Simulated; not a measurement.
# C3H9Ga: one molecule under many settings

Aim: run C3H9Ga under a spread of inputs, and see what each costs and gives.

Method: the settings change from run to run; program: unnamed code, Gaussian basis.

**1. The relaxed structure**

The geometry comes from an earlier relaxation with PBE0-D4 in a triple-zeta def2 set; it is a stationary point, not always the lowest conformer.

SMILES `C[CH](C)[GaH2]`, 13 atoms, charge 0, spin multiplicity 1.

Atoms are counted from 1 here; the program's logs count them from 0.

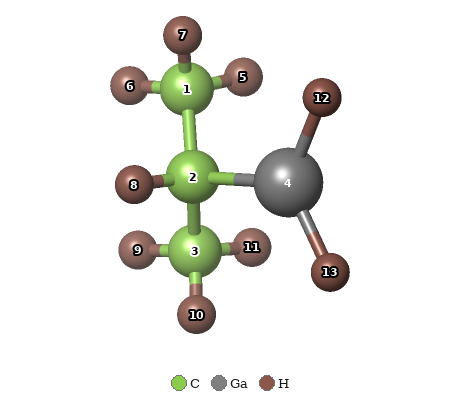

The structure; carbon green, gallium grey, hydrogen brown; atoms are numbered from 1 in the order of the file.

**2. SPW92/cc-pVTZ**

Options: atoms shaken by 0.15 Å.

in.yaml reads:

```yaml
crystal:
  periodic: [false, false, false]
  atoms:
    - {symbol: C, position_ang: [-0.257774, 0.309328, -1.496104]}
    - {symbol: C, position_ang: [-0.098781, 0.349468, 0.055768]}
    - {symbol: C, position_ang: [-0.313604, 1.354991, 0.998675]}
    - {symbol: Ga, position_ang: [0.633985, -1.803687, 0.590694]}
    - {symbol: H, position_ang: [-1.279661, -0.225944, -1.366909]}
    - {symbol: H, position_ang: [-0.327996, 1.264940, -1.702122]}
    - {symbol: H, position_ang: [0.131161, -0.617726, -2.188102]}
    - {symbol: H, position_ang: [1.401558, 0.376690, -0.357380]}
    - {symbol: H, position_ang: [-0.152635, 2.204601, 0.779995]}
    - {symbol: H, position_ang: [0.555858, 1.079352, 2.257153]}
    - {symbol: H, position_ang: [-1.034069, 0.746065, 1.116400]}
    - {symbol: H, position_ang: [0.627470, -2.725320, -0.656809]}
    - {symbol: H, position_ang: [0.705224, -1.899183, 2.254715]}
basis:
  gaussian: {orbitals: cc-pVTZ}
hamiltonian: {xc: {name: SPW92}}
output: {forces: true}
```

Started as:

```sh
$ dft run in.yaml --threads 4 --pin off --events-out ev --progress --plain --max-ram 10444MiB
```

What it wrote, cut to the lines that bear on the results:

```text
Functional definition: SPW92
  name "SPW92"
  cite "Dirac, Proc. Camb. Phil. Soc. 26, 376 (1930) doi:10.1017/S0305004100016108"
  cite "Slater, Phys. Rev. 81, 385 (1951) doi:10.1103/PhysRev.81.385"
  cite "Perdew & Wang, Phys. Rev. B 45, 13244 (1992) doi:10.1103/PhysRevB.45.13244"
[...]
1395 factors; their error is unknown
[...]
mean field -55514.66779689 eV, -2040.1264123424 hartree, gradient 1.2e-5 eV, S^2 0.000000; 0 other end points of the search recorded, 0 dependent functions left out
[...]
reference -55514.66784220 eV, -2040.1264140073 hartree; 29, 29 occupied and 230, 230 virtual orbitals, 1395 factors
Total energy: -55514.66784220 eV, -2040.1264140073 hartree
Atom 0 at    -0.257774     0.309328    -1.496104 Å, force    -3.420270    -7.458795     2.680684 eV/Å
Atom 1 at    -0.098781     0.349468     0.055768 Å, force     8.925554    -6.042444    -4.123700 eV/Å
Atom 2 at    -0.313604     1.354991     0.998675 Å, force     5.664759    -8.097581     5.363170 eV/Å
Atom 3 at     0.633985    -1.803687     0.590694 Å, force    -1.155566     3.126215     0.833194 eV/Å
Atom 4 at    -1.279661    -0.225944    -1.366909 Å, force     0.033965     1.511532    -1.390235 eV/Å
Atom 5 at    -0.327996     1.264940    -1.702122 Å, force    -0.282033     4.813786    -2.759957 eV/Å
Atom 6 at     0.131161    -0.617726    -2.188102 Å, force     0.321828     2.654542     1.749646 eV/Å
Atom 7 at     1.401558     0.376690    -0.357380 Å, force    -1.361529    -0.591281     1.469623 eV/Å
Atom 8 at    -0.152635     2.204601     0.779995 Å, force     1.206086    11.833720    -2.653959 eV/Å
Atom 9 at     0.555858     1.079352     2.257153 Å, force    -2.403475     0.711966    -3.275006 eV/Å
Atom 10 at    -1.034069     0.746065     1.116400 Å, force    -7.982386    -2.250138     3.324088 eV/Å
Atom 11 at     0.627470    -2.725320    -0.656809 Å, force     0.208226    -0.097144    -0.001928 eV/Å
Atom 12 at     0.705224    -1.899183     2.254715 Å, force     0.244841    -0.114379    -1.215622 eV/Å
Dipole moment:    -0.117642    -0.025890    -0.096691 e Å
```

Wall time 3.3 s (4 threads of Arm Neoverse N1, shared host); peak memory 0.34 GiB.

Largest force 12.187 eV/Å, dipole 0.74 D.

**3. revPBE0/cc-pVDZ**

Options: a point charge of 1.00 e beside it, D4 dispersion, high accuracy.

in.yaml reads:

```yaml
crystal:
  periodic: [false, false, false]
  atoms:
    - {symbol: C, position_ang: [-0.427677, 0.258802, -1.384328]}
    - {symbol: C, position_ang: [0.352400, 0.152693, -0.078401]}
    - {symbol: C, position_ang: [-0.237819, 1.045947, 1.007437]}
    - {symbol: Ga, position_ang: [0.603786, -1.724499, 0.519933]}
    - {symbol: H, position_ang: [-1.464131, -0.071100, -1.260144]}
    - {symbol: H, position_ang: [-0.465349, 1.295375, -1.740129]}
    - {symbol: H, position_ang: [0.012375, -0.348470, -2.179177]}
    - {symbol: H, position_ang: [1.381818, 0.492753, -0.271931]}
    - {symbol: H, position_ang: [-0.272900, 2.092954, 0.683323]}
    - {symbol: H, position_ang: [0.338907, 1.005413, 1.934782]}
    - {symbol: H, position_ang: [-1.264843, 0.755538, 1.251172]}
    - {symbol: H, position_ang: [0.613618, -2.902782, -0.528288]}
    - {symbol: H, position_ang: [0.829805, -2.052634, 2.045741]}
basis:
  gaussian: {orbitals: cc-pVDZ, point_charges: [{charge: 1.00, position_ang: [4.266, 0.127, -0.799]}]}
hamiltonian: {xc: {name: revPBE0}, dispersion: d4}
accuracy: high
output: {forces: true}
```

Same command.

What it wrote, cut to the lines that bear on the results:

```text
Functional definition: revPBE0
  name "revPBE0"
  cite "Zhang & Yang, Phys. Rev. Lett. 80, 890 (1998) doi:10.1103/PhysRevLett.80.890"
  cite "Adamo & Barone, J. Chem. Phys. 110, 6158 (1999) doi:10.1063/1.478522"
  cite "Perdew, Burke & Ernzerhof, Phys. Rev. Lett. 77, 3865 (1996) doi:10.1103/PhysRevLett.77.3865"
[...]
2799 factors; integrals over basis functions are off by at most 4.5e-9 eV
[...]
mean field -55629.55582571 eV, -2044.3484695275 hartree, gradient 3.6e-8 eV, S^2 0.000000; 0 other end points of the search recorded, 0 dependent functions left out
[...]
reference -55629.55582957 eV, -2044.3484696696 hartree; 29, 29 occupied and 85, 85 virtual orbitals, 2799 factors
Total energy: -55630.15208719 eV, -2044.3703817330 hartree
Atom 0 at    -0.427677     0.258802    -1.384328 Å, force     0.141941     0.036104    -0.010176 eV/Å
[...]
Atom 3 at     0.603786    -1.724499     0.519933 Å, force    -0.421640    -0.396789     0.243030 eV/Å
Atom 4 at    -1.464131    -0.071100    -1.260144 Å, force    -0.203701    -0.092720     0.052400 eV/Å
Atom 5 at    -0.465349     1.295375    -1.740129 Å, force    -0.042805     0.239663    -0.077664 eV/Å
Atom 6 at     0.012375    -0.348470    -2.179177 Å, force     0.072454    -0.192821    -0.244279 eV/Å
Atom 7 at     1.381818     0.492753    -0.271931 Å, force     0.618669     0.313147    -0.137638 eV/Å
Atom 8 at    -0.272900     2.092954     0.683323 Å, force    -0.033214     0.233741    -0.074854 eV/Å
Atom 9 at     0.338907     1.005413     1.934782 Å, force     0.120144    -0.012707     0.271810 eV/Å
Atom 10 at    -1.264843     0.755538     1.251172 Å, force    -0.208473    -0.105220     0.031132 eV/Å
Atom 11 at     0.613618    -2.902782    -0.528288 Å, force     0.118497     0.034811    -0.085027 eV/Å
Atom 12 at     0.829805    -2.052634     2.045741 Å, force     0.094483     0.057541    -0.004898 eV/Å
Dipole moment:    -0.343171     0.094439     0.031429 e Å
```

Wall time 11 s (4 threads of Arm Neoverse N1, shared host); peak memory 0.58 GiB.

Largest force 0.707 eV/Å, dipole 1.72 D.

**4. BLYP/def2-SVPD**

Options: relativity set to none.

Changes to in.yaml since step 3:

```diff
@@ -17,5 +17,3 @@
 basis:
-  gaussian: {orbitals: cc-pVDZ, point_charges: [{charge: 1.00, position_ang: [4.266, 0.127, -0.799]}]}
-hamiltonian: {xc: {name: revPBE0}, dispersion: d4}
-accuracy: high
-output: {forces: true}
+  gaussian: {orbitals: def2-SVPD}
+hamiltonian: {xc: {name: BLYP}, pseudopotentials: {relativity: none}}
```

Launched as before.

What it wrote:

```text
Functional definition: BLYP
  name "BLYP"
  cite "Becke, Phys. Rev. A 38, 3098 (1988) doi:10.1103/PhysRevA.38.3098"
  cite "Lee, Yang & Parr, Phys. Rev. B 37, 785 (1988) doi:10.1103/PhysRevB.37.785"
  parameter beta = 0.0042
  parameter a = 0.04918
  parameter b = 0.132
  parameter c = 0.2533
  parameter d = 0.349
  exchange = b88_x(beta = beta)
  correlation = lyp_c(a = a, b = b, c = c, d = d)
1498 factors; their error is unknown
mean field evaluation 1: about -55610.4045 eV, gradient 8.1e1 eV
mean field evaluation 2: about -55511.8632 eV, gradient 1.8e2 eV
mean field evaluation 4: about -55625.5297 eV, gradient 1.4e1 eV
mean field evaluation 8: about -55625.9625 eV, gradient 2.7e-1 eV
mean field evaluation 16: about -55625.8939 eV, gradient 2.2e-4 eV
mean field -55625.89386378 eV, -2044.2138949088 hartree, gradient 2.2e-5 eV, S^2 0.000000; 0 other end points of the search recorded, 0 dependent functions left out
reference -55625.89428932 eV, -2044.2139105470 hartree; 29, 29 occupied and 141, 141 virtual orbitals, 1498 factors
Total energy: -55625.89428932 eV, -2044.2139105470 hartree
```

Wall time 3.6 s (4 threads of Arm Neoverse N1, shared host).

**5. B3LYP5/aug-cc-pVDZ**

This run has charge +1, multiplicity 2, atoms shaken by 0.03 Å.

in.yaml reads:

```yaml
crystal:
  periodic: [false, false, false]
  atoms:
    - {symbol: C, position_ang: [-0.431932, 0.262612, -1.410742]}
    - {symbol: C, position_ang: [0.363292, 0.150997, -0.091939]}
    - {symbol: C, position_ang: [-0.253290, 1.031252, 1.017190]}
    - {symbol: Ga, position_ang: [0.604386, -1.748485, 0.504967]}
    - {symbol: H, position_ang: [-1.432450, -0.069462, -1.255962]}
    - {symbol: H, position_ang: [-0.434850, 1.318266, -1.701588]}
    - {symbol: H, position_ang: [0.031493, -0.318916, -2.187849]}
    - {symbol: H, position_ang: [1.366586, 0.458318, -0.271602]}
    - {symbol: H, position_ang: [-0.278313, 2.083039, 0.673538]}
    - {symbol: H, position_ang: [0.350933, 0.994967, 1.913355]}
    - {symbol: H, position_ang: [-1.281086, 0.807202, 1.243454]}
    - {symbol: H, position_ang: [0.636960, -2.853551, -0.536161]}
    - {symbol: H, position_ang: [0.836698, -2.049486, 1.996115]}
basis:
  gaussian: {orbitals: aug-cc-pVDZ}
total_charge: 1
magnetization: {spin_polarized: true, initial_magnetization: 1}
hamiltonian: {xc: {name: B3LYP5}}
output: {forces: true}
```

Same command.

What it wrote, cut to the lines that bear on the results:

```text
Functional definition: B3LYP5
  name "B3LYP5"
  cite "Stephens, Devlin, Chabalowski & Frisch, J. Phys. Chem. 98, 11623 (1994) doi:10.1021/j100096a001"
  cite "Becke, Phys. Rev. A 38, 3098 (1988) doi:10.1103/PhysRevA.38.3098"
  cite "Lee, Yang & Parr, Phys. Rev. B 37, 785 (1988) doi:10.1103/PhysRevB.37.785"
  cite "Vosko, Wilk & Nusair, Can. J. Phys. 58, 1200 (1980) doi:10.1139/p80-159"
[...]
1876 factors; integrals over basis functions are off by at most 8.7e-4 eV
[...]
mean field -55621.19247033 eV, -2044.0411218864 hartree, gradient 5.2e-5 eV, S^2 0.753295; 2 other end points of the search recorded, 0 dependent functions left out
[...]
reference -55621.19278128 eV, -2044.0411333136 hartree; 29, 28 occupied and 157, 158 virtual orbitals, 1876 factors
Total energy: -55621.19278128 eV, -2044.0411333136 hartree
[...]
Atom 3 at     0.604386    -1.748485     0.504967 Å, force     0.442853    -1.937979     0.911101 eV/Å
Atom 4 at    -1.432450    -0.069462    -1.255962 Å, force    -1.235958    -0.152232    -0.080083 eV/Å
Atom 5 at    -0.434850     1.318266    -1.701588 Å, force     0.054718     0.355980    -0.020346 eV/Å
Atom 6 at     0.031493    -0.318916    -2.187849 Å, force     0.227282    -0.266491    -0.722327 eV/Å
Atom 7 at     1.366586     0.458318    -0.271602 Å, force     1.836801    -0.374047     0.074822 eV/Å
Atom 8 at    -0.278313     2.083039     0.673538 Å, force     0.291647     0.005252    -0.291292 eV/Å
Atom 9 at     0.350933     0.994967     1.913355 Å, force     0.163091     0.126246     0.558308 eV/Å
Atom 10 at    -1.281086     0.807202     1.243454 Å, force    -0.747678    -0.350169     0.171460 eV/Å
Atom 11 at     0.636960    -2.853551    -0.536161 Å, force    -0.128520    -0.117069    -0.983469 eV/Å
Atom 12 at     0.836698    -2.049486     1.996115 Å, force    -0.030389     0.538850     0.541616 eV/Å
Dipole moment:    -0.046343     0.406111    -0.117400 e Å
```

Run time: 19 s. Hardware: 4 threads of Arm Neoverse N1, shared host; peak memory 0.81 GiB.

Largest force 5.191 eV/Å, ⟨S²⟩ 0.753.

[end of part 1 of 2]
